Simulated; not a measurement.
# Bands of SrMoO₃ along high-symmetry lines

SrMoO₃ in the cubic space group Pm3̄m; a = 3.953 Å. The plot shows bands taken from a PBEsol calculation with spin–orbit coupling by the program (a plane-wave cutoff of 420 eV and 8 × 8 × 8 k-points). Dots are the computed points. Zero is the Fermi level.

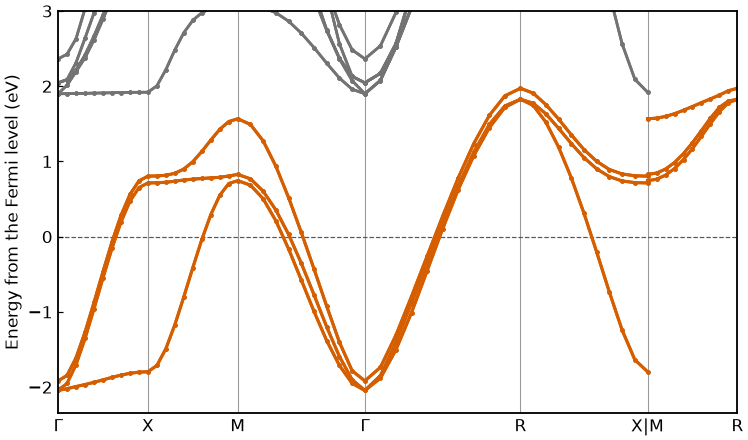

Three bands cross the Fermi level on these lines, each for both spins, so there is no gap. The lowest of them runs from −2.04 eV at Γ to 1.83 eV at R. Another, higher up, runs from −1.92 eV at Γ to 1.97 eV at R.

Measured cost: 8.2 min on 4 threads of Intel Xeon at 2.50GHz (Skylake/Cascade Lake), shared host (SCF, optical response and bands, PBEsol, spin-orbit, SrMoO3, 5 atoms, k-mesh 8×8×8, cutoff 420 eV, dense mesh 10×10×10).
